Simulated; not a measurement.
# EuYO₂: geometry relaxation (part 1 of 2)

EuYO₂ (R-3m, 4 atoms in the cell), computed with DFT LDA+U, scalar-relativistic, plane waves, PAW, Ueff = 6 eV on Eu f, spin-polarised.

The structure derives from a Materials Project entry.

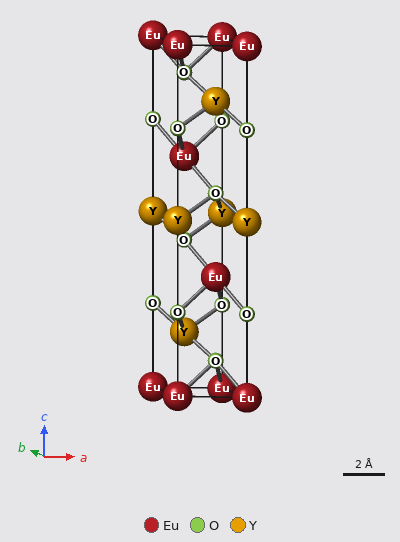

*The starting structure (ball-and-stick view of the cell 3 times as large as that of the calculation, set on its symmetry axes, seen slightly off an axis).*

### Input file
```yaml
crystal:
  lattice:
    - [1.7347813925, 1.0015765039, 5.8491250439]
    - [-1.7347813925, 1.0015765039, 5.8491250439]
    - [0.0, -2.0031530079, 5.8491250439]
  atoms:
    - { symbol: Eu, position: [0.0, 0.0, 0.0], spin: 7.46 }
    - { symbol: O, position: [0.238106, 0.238106, 0.238106] }
    - { symbol: O, position: [0.761894, 0.761894, 0.761894] }
    - { symbol: "Y", position: [0.5, 0.5, 0.5] }
basis:
  ecutwfc: 420
  ecutrho_ratio: 4
kpoints:
  mp_grid: { grid: [10, 10, 10] }
hamiltonian:
  xc: lda
  hubbard: { sites: [{ species: Eu, l: f, u_eff: 6.0 }] }
scf:
  occupations: { method: gaussian, width: 0.05 }
  lower_state_search: "off"
output:
  forces: true
  stress: true
  eigenvalues: true
  populations: true
magnetization:
  spin_polarized: true
relax:
  f_tol: 0.02
  max_steps: 40
  cell: { stress_tol: 0.2, fix: [volume] }
checkpoint:
  read: start.run
  write: ck
  compress: false
  write_wavefunctions: false
  write_every: 100000
```

Hardware: 4 threads of Arm Neoverse V1, 24 GiB of memory available, shared host.

Command:
```bash
dft run input.yaml --threads 4 --pin off --max-ram 9216MiB --backend cpu --events-out ev --progress --plain --runs-dir out
```

### What the program printed
```
Warning: checkpoint.read: spin seed differs: saved 44c3d0955c8f…, current c040fe73e150…; the loaded state replaces the seed-built initial guess (but the starting_ns of a DFT+U solve that opens without the state's occupation matrices), so the run may converge into the producing seed's basin, or, where the symmetry group that follows from this deck's starting moments and starting_ns does not hold the saved magnetisation, lose that magnetisation at its first build. Where atoms have moved since the state was saved, this difference can also decide whether moments are moved with them. A self-consistent run of this deck without the state starts from its starting moments and, under a DFT+U term, its starting_ns
basis.fft_grid_basis auto: the FFT boxes are laid along the combinations [[1, 0, -1], [0, 1, -1], [0, 0, 1]] of the cell's own vectors, 3.470, 3.470 and 6.183 Å long. The dense box has 24×24×45 points. Along the cell's own vectors, as sized, it would have 45×45×45, 3.52 times as many. Of the 12 symmetry operations that the crystal satisfies within crystal.symmetry.tolerance (time reversal apart; of a slab, those that keep its plane) the dense box along the cell's own vectors carries 12, and the one as laid loses 8 of those. basis.fft_grid_basis: typed keeps the cell's own vectors: state it where this run's energies or levels are differenced outside the engine with another run's, or held beside a run that keeps those vectors.
Eu: projections on atomic orbitals take those of the free atom [Kr 4d10] 4f7 5s2 5p6 5d0 6s2, of charge +0.00 (hamiltonian.pseudopotentials.projection_atoms); the dataset's partial waves leave at most 1.0e-3 of an orbital's norm unspanned inside its sphere
O: projections on atomic orbitals take those of the free atom [He] 2s2 2p4, of charge +0.00 (hamiltonian.pseudopotentials.projection_atoms); the dataset's partial waves leave at most 1.9e-8 of an orbital's norm unspanned inside its sphere
Y: projections on atomic orbitals take those of the free atom [Ar 3d10] 4s2 4p6 4d1 5s2, of charge +0.00 (hamiltonian.pseudopotentials.projection_atoms); the dataset's partial waves leave at most 3.7e-6 of an orbital's norm unspanned inside its sphere
Engine: dft, aarch64-unknown-linux-gnu
Pseudopotentials: kind: paw
Pseudopotential: Eu, paw, valence charge 17, recommended cutoff 420 eV (normal), Eu.paw
Pseudopotential: O, paw, valence charge 6, recommended cutoff 420 eV (normal), O.paw
Pseudopotential: Y, paw, valence charge 11, recommended cutoff 420 eV (normal), Y.paw
Functional definition: SPW92
  exchange = slater_x
  correlation = pw_c
Crystal: 4 atoms, lattice volume = 60.978 Å³
Basis set: ecut = 420 eV, 1183 PW (Γ), FFT grids on a1−a3, a2−a3, a3
Bands: 29, of which v1, the nominal top of the filled ones, is band 20 counted from 1 (19 counted from 0)
Symmetry: 12 space group operations
Space group: R-3m (ITA 166), of the structure as read, at distance tolerance 3.9e-5 Å
Magnetic group: BNS 166.97 (UNI 1327), of the structure as read, at distance tolerance 3.9e-5 Å
k-points: 116 of 1000
Non-local potential: Eu, projectors of the file, l = 0: 3, l = 1: 2, l = 2: 2, l = 3: 3
Non-local potential: O, projectors of the file, l = 0: 2, l = 1: 2, l = 2: 1
Non-local potential: Y, projectors of the file, l = 0: 3, l = 1: 2, l = 2: 2, l = 3: 1
PAW form: soft (Blöchl's): semilocal exchange-correlation on the pseudo side does not see the compensation charge
PAW frozen core: Eu, regenerated for the run's functional, and the local potential with it (the file was generated under x = pbe(κ = 0.804, μ = 0.2195149727645171), c = pbe(β = 0.06672455060314922))
PAW frozen core: O, regenerated for the run's functional, and the local potential with it (the file was generated under x = pbe(κ = 0.804, μ = 0.2195149727645171), c = pbe(β = 0.06672455060314922))
PAW frozen core: Y, regenerated for the run's functional, and the local potential with it (the file was generated under x = pbe(κ = 0.804, μ = 0.2195149727645171), c = pbe(β = 0.06672455060314922))
PAW one-centre angular grid: Eu, 590 points (default); XC on 64 Gauss nodes
PAW one-centre angular grid: O, 110 points (default); XC on 64 Gauss nodes
PAW one-centre angular grid: Y, 590 points (default); XC on 64 Gauss nodes
Initial density: read from a saved state, or passed on in memory by an earlier SCF of this step, an earlier step, the calling program or the single point that the run made first
Stability of the state it starts from, as read at its close in the collinear treatment: not read negative (Ritz values of 1 − χ₀K, real part plus size of imaginary part, from 0.71 to 0.75, by its mixing steps under the symmetry group of the SCF that read it); nothing settles its magnetic order
Starting moments: Σ|m| = 7.46 μB on 1 of 4 sites; this step starts from the density that it was given
Initial wavefunctions: pseudopotential atomic-orbital guess
Functional: x = slater, c = lda
iter 1 solved again at ethr=5.01e-8 eV; its pass at ethr=3.10e-3 eV (dr2=2.00e-5 eV) is discarded
SCF iter   1: F=—  HF=-13428.371842 eV  |F-HF|=—  |Δ(HF+E_count)|=         —  Δρ=5.70e-6 (↑5.68e-6 ↓5.70e-6)  dr2=3.80e-8  dr2_m=1.36e-8  M=7.160 μB ∫|m|=7.271 μB  β_m=0.30  ethr=5.01e-8  ⟨swp⟩=3.8  Hψ=50184  notcnv=0
preconditioner: auto → Kerker (q_TF=auto, 2.543 Å⁻¹)  [metal: Δε(μ)=0.021 eV  Ē_g=15.600 eV  σ=0.050 eV  W_gap=0.23  n_scr=22 (ndim 8)  ℏωp=28.5 eV  f_vac=0.000  D(μ)=1.57/eV (n_scr^D=10)]
spin=Collinear: Kerker preconditioning applied to the charge; magnetization (m = ρ↑ − ρ↓) channel mixes plain (no charge-response kernel on spin).
SCF iter   2: F=-13428.371842 eV  HF=-13428.371842 eV  |F-HF|=3.24e-9  |Δ(HF+E_count)|=   7.94e-8  Δρ=4.78e-6 (↑3.93e-6 ↓4.78e-6)  dr2=2.75e-8  dr2_m=8.16e-9  M=7.160 μB ∫|m|=7.271 μB  ethr=9.51e-11  ⟨swp⟩=8.0  Hψ=28941  notcnv=0
SCF 1 converged in 2 iterations: F = -13428.371842 eV  dr2 = 2.75e-8
  greatest PAW one-centre occupation: 1.000 electrons in one spin orbital (limit 2), on the Eu atom at site 0 (counted from 0), in its partial waves of l = 0
relax step   1: F+E_penalty+E_count = -13428.37184163 eV  Δ(F+E_penalty+E_count) = +0.000e0 eV  max|allowed force component| = 2.009e-1 eV/Å  Δτ_max = 0.0000 Å  P = -8.208 GPa  Ω = 60.978 Å³  fix = [volume]  reactions: volume -8.208 GPa  (2 SCF iters, dr2 threshold 1.00e-7 eV, accepted)
Basis set: ecut = 420 eV, 1207 PW (Γ), FFT grids on a1−a3, a2−a3, a3
Initial density: handed on by an earlier stage of this run
Initial wavefunctions: those handed on with the density
iter 1 solved again at ethr=8.43e-6 eV; its pass at ethr=3.10e-3 eV (dr2=3.37e-3 eV) is discarded
SCF iter   1: F=—  HF=-13428.374275 eV  |F-HF|=—  |Δ(HF+E_count)|=         —  Δρ=2.68e-3 (↑2.68e-3 ↓2.21e-3)  dr2=3.30e-3  dr2_m=2.65e-3  M=7.189 μB ∫|m|=7.294 μB  β_m=0.30  ethr=8.43e-6  ⟨swp⟩=2.2  Hψ=48573  notcnv=0
preconditioner: auto → Kerker (q_TF=auto, 2.543 Å⁻¹)  [metal: Δε(μ)=0.012 eV  Ē_g=15.610 eV  σ=0.050 eV  W_gap=0.13  n_scr=22 (ndim 8)  ℏωp=28.5 eV  f_vac=0.000  D(μ)=1.68/eV (n_scr^D=16)]
spin=Collinear: Kerker preconditioning applied to the charge; magnetization (m = ρ↑ − ρ↓) channel mixes plain (no charge-response kernel on spin).
SCF iter   2: F=—  HF=-13428.374655 eV  |F-HF|=—  |Δ(HF+E_count)|=   3.79e-4  Δρ=1.91e-3 (↑1.91e-3 ↓1.59e-3)  dr2=2.05e-3  dr2_m=1.34e-3  M=7.191 μB ∫|m|=7.296 μB  β_m=0.65  ethr=8.25e-6  ⟨swp⟩=1.4  Hψ=6900  notcnv=0
SCF iter   3: F=—  HF=-13428.375062 eV  |F-HF|=—  |Δ(HF+E_count)|=   4.08e-4  Δρ=3.71e-4 (↑3.71e-4 ↓2.08e-4)  dr2=3.50e-4  dr2_m=1.52e-5  M=7.198 μB ∫|m|=7.303 μB  β_m=0.58  ethr=5.12e-6  ⟨swp⟩=2.1  Hψ=11864  notcnv=0
SCF iter   4: F=—  HF=-13428.375000 eV  |F-HF|=—  |Δ(HF+E_count)|=   6.22e-5  Δρ=1.81e-4 (↑1.81e-4 ↓1.29e-4)  dr2=8.73e-5  dr2_m=6.10e-6  M=7.197 μB ∫|m|=7.303 μB  β_m=0.78  ethr=8.75e-7  ⟨swp⟩=2.2  Hψ=8751  notcnv=0
SCF iter   5: F=—  HF=-13428.374989 eV  |F-HF|=—  |Δ(HF+E_count)|=   1.15e-5  Δρ=1.09e-4 (↑1.09e-4 ↓8.82e-5)  dr2=2.42e-5  dr2_m=9.07e-7  M=7.197 μB ∫|m|=7.303 μB  β_m=0.66  ethr=2.18e-7  ⟨swp⟩=2.1  Hψ=9819  notcnv=0
SCF iter   6: F=—  HF=-13428.374983 eV  |F-HF|=—  |Δ(HF+E_count)|=   5.58e-6  Δρ=2.75e-5 (↑2.56e-5 ↓2.75e-5)  dr2=9.80e-7  dr2_m=1.57e-7  M=7.197 μB ∫|m|=7.303 μB  β_m=0.83  ethr=6.06e-8  ⟨swp⟩=2.1  Hψ=9101  notcnv=0
SCF iter   7: F=-13428.374983 eV  HF=-13428.374983 eV  |F-HF|=2.40e-8  |Δ(HF+E_count)|=   1.77e-7  Δρ=1.20e-5 (↑1.20e-5 ↓1.03e-5)  dr2=1.74e-7  dr2_m=3.28e-8  M=7.197 μB ∫|m|=7.303 μB  ethr=1.00e-9  ⟨swp⟩=7.3  Hψ=31483  notcnv=0
SCF 2 converged in 7 iterations: F = -13428.374983 eV  dr2 = 1.74e-7
relax step   2: F+E_penalty+E_count = -13428.37498329 eV  Δ(F+E_penalty+E_count) = -3.142e-3 eV  max|allowed force component| = 3.704e-2 eV/Å  Δτ_max = 0.0333 Å  P = -7.654 GPa  Ω = 60.978 Å³  energy of the carried Pulay correction = +1.507e-16 eV  fix = [volume]  reactions: volume -7.654 GPa  (7 SCF iters, dr2 threshold 4.00e-7 eV, accepted)
iter 1 solved again at ethr=2.43e-6 eV; its pass at ethr=3.10e-3 eV (dr2=9.71e-4 eV) is discarded
SCF iter   1: F=—  HF=-13428.378189 eV  |F-HF|=—  |Δ(HF+E_count)|=         —  Δρ=2.22e-3 (↑2.22e-3 ↓2.14e-3)  dr2=1.01e-3  dr2_m=2.47e-3  M=7.231 μB ∫|m|=7.329 μB  β_m=0.30  ethr=2.43e-6  ⟨swp⟩=2.2  Hψ=48680  notcnv=0
preconditioner: auto → Kerker (q_TF=auto, 2.543 Å⁻¹)  [metal: Δε(μ)=0.014 eV  Ē_g=15.616 eV  σ=0.050 eV  W_gap=0.16  n_scr=22 (ndim 8)  ℏωp=28.5 eV  f_vac=0.000  D(μ)=1.92/eV (n_scr^D=16)]
spin=Collinear: Kerker preconditioning applied to the charge; magnetization (m = ρ↑ − ρ↓) channel mixes plain (no charge-response kernel on spin).
SCF iter   2: F=—  HF=-13428.378677 eV  |F-HF|=—  |Δ(HF+E_count)|=   4.87e-4  Δρ=1.59e-3 (↑1.59e-3 ↓1.55e-3)  dr2=6.32e-4  dr2_m=1.26e-3  M=7.235 μB ∫|m|=7.332 μB  β_m=0.65  ethr=2.43e-6  ⟨swp⟩=1.0  Hψ=6728  notcnv=0
SCF iter   3: F=—  HF=-13428.379181 eV  |F-HF|=—  |Δ(HF+E_count)|=   5.04e-4  Δρ=1.57e-4 (↑1.57e-4 ↓1.46e-4)  dr2=5.04e-5  dr2_m=3.53e-6  M=7.246 μB ∫|m|=7.343 μB  β_m=0.69  ethr=1.58e-6  ⟨swp⟩=2.1  Hψ=10839  notcnv=0
SCF iter   4: F=—  HF=-13428.379179 eV  |F-HF|=—  |Δ(HF+E_count)|=   1.87e-6  Δρ=9.98e-5 (↑9.98e-5 ↓7.71e-5)  dr2=1.69e-5  dr2_m=1.54e-6  M=7.249 μB ∫|m|=7.346 μB  β_m=0.79  ethr=1.26e-7  ⟨swp⟩=2.4  Hψ=10010  notcnv=0
SCF iter   5: F=—  HF=-13428.379179 eV  |F-HF|=—  |Δ(HF+E_count)|=   3.50e-7  Δρ=5.96e-5 (↑5.96e-5 ↓3.24e-5)  dr2=3.84e-6  dr2_m=4.37e-7  M=7.250 μB ∫|m|=7.347 μB  β_m=0.68  ethr=4.22e-8  ⟨swp⟩=2.5  Hψ=10513  notcnv=0
SCF iter   6: F=—  HF=-13428.379178 eV  |F-HF|=—  |Δ(HF+E_count)|=   8.89e-7  Δρ=1.51e-5 (↑1.12e-5 ↓1.51e-5)  dr2=5.49e-7  dr2_m=1.56e-8  M=7.251 μB ∫|m|=7.348 μB  β_m=0.68  ethr=9.61e-9  ⟨swp⟩=2.0  Hψ=9393  notcnv=0
SCF iter   7: F=-13428.379178 eV  HF=-13428.379178 eV  |F-HF|=4.24e-8  |Δ(HF+E_count)|=   1.07e-7  Δρ=4.76e-6 (↑4.02e-6 ↓4.76e-6)  dr2=7.45e-8  dr2_m=2.62e-9  M=7.251 μB ∫|m|=7.349 μB  ethr=1.00e-9  ⟨swp⟩=6.2  Hψ=27059  notcnv=0
SCF 3 converged in 7 iterations: F = -13428.379178 eV  dr2 = 7.45e-8
relax step   3: F+E_penalty+E_count = -13428.37917789 eV  Δ(F+E_penalty+E_count) = -4.195e-3 eV  max|allowed force component| = 1.491e-2 eV/Å  Δτ_max = 0.0025 Å  P = -7.427 GPa  Ω = 60.978 Å³  energy of the carried Pulay correction = +4.521e-16 eV  fix = [volume]  reactions: volume -7.427 GPa  (7 SCF iters, dr2 threshold 4.00e-7 eV, accepted)
Initial wavefunctions: pseudopotential atomic-orbital guess (no wavefunctions were taken with the density)
iter 1 solved again at ethr=5.41e-8 eV; its pass at ethr=3.10e-3 eV (dr2=2.17e-5 eV) is discarded
SCF iter   1: F=—  HF=-13428.379198 eV  |F-HF|=—  |Δ(HF+E_count)|=         —  Δρ=4.98e-6 (↑4.30e-6 ↓4.98e-6)  dr2=7.94e-8  dr2_m=2.67e-9  M=7.251 μB ∫|m|=7.349 μB  β_m=0.30  ethr=5.41e-8  ⟨swp⟩=3.8  Hψ=50236  notcnv=0
preconditioner: auto → Kerker (q_TF=auto, 2.543 Å⁻¹)  [metal: Δε(μ)=0.012 eV  Ē_g=15.619 eV  σ=0.050 eV  W_gap=0.14  n_scr=22 (ndim 8)  ℏωp=28.5 eV  f_vac=0.000  D(μ)=1.90/eV (n_scr^D=16)]
spin=Collinear: Kerker preconditioning applied to the charge; magnetization (m = ρ↑ − ρ↓) channel mixes plain (no charge-response kernel on spin).
SCF iter   2: F=—  HF=-13428.379198 eV  |F-HF|=—  |Δ(HF+E_count)|=   3.57e-7  Δρ=4.10e-6 (↑3.23e-6 ↓4.10e-6)  dr2=4.51e-8  dr2_m=1.72e-9  M=7.251 μB ∫|m|=7.349 μB  β_m=0.61  ethr=1.98e-10  ⟨swp⟩=2.3  Hψ=10583  notcnv=0
SCF iter   3: F=—  HF=-13428.379198 eV  |F-HF|=—  |Δ(HF+E_count)|=   1.64e-9  Δρ=2.38e-6 (↑2.38e-6 ↓1.65e-6)  dr2=1.10e-8  dr2_m=7.99e-10  M=7.251 μB ∫|m|=7.348 μB  β_m=0.54  ethr=1.13e-10  ⟨swp⟩=1.7  Hψ=8154  notcnv=0
SCF iter   4: F=-13428.379198 eV  HF=-13428.379198 eV  |F-HF|=1.07e-10  |Δ(HF+E_count)|=   1.12e-9  Δρ=6.86e-7 (↑5.16e-7 ↓6.86e-7)  dr2=4.51e-10  dr2_m=9.58e-11  M=7.251 μB ∫|m|=7.348 μB  ethr=1.60e-12  ⟨swp⟩=5.0  Hψ=31058  notcnv=0
SCF 4 converged in 4 iterations: F = -13428.379198 eV  dr2 = 4.51e-10
relax step   4: F+E_penalty+E_count = -13428.37919784 eV  Δ(F+E_penalty+E_count) = -1.995e-5 eV  max|allowed force component| = 1.477e-2 eV/Å  Δτ_max = 0.0000 Å  P = -7.428 GPa  Ω = 60.978 Å³  fix = [volume]  reactions: volume -7.428 GPa  stress off target by 1.14e-1 GPa on what of the cell is left free  SCF on the basis re-selected at this cell (its energy is not comparable with the rows above)  (4 SCF iters)
```

Cost: the LDA+U fixed-volume relaxation behind this (4 atoms in its input) took 29 s (wall time) on 4 threads of Arm Neoverse V1. The machine was shared with other jobs. The program was a development build.
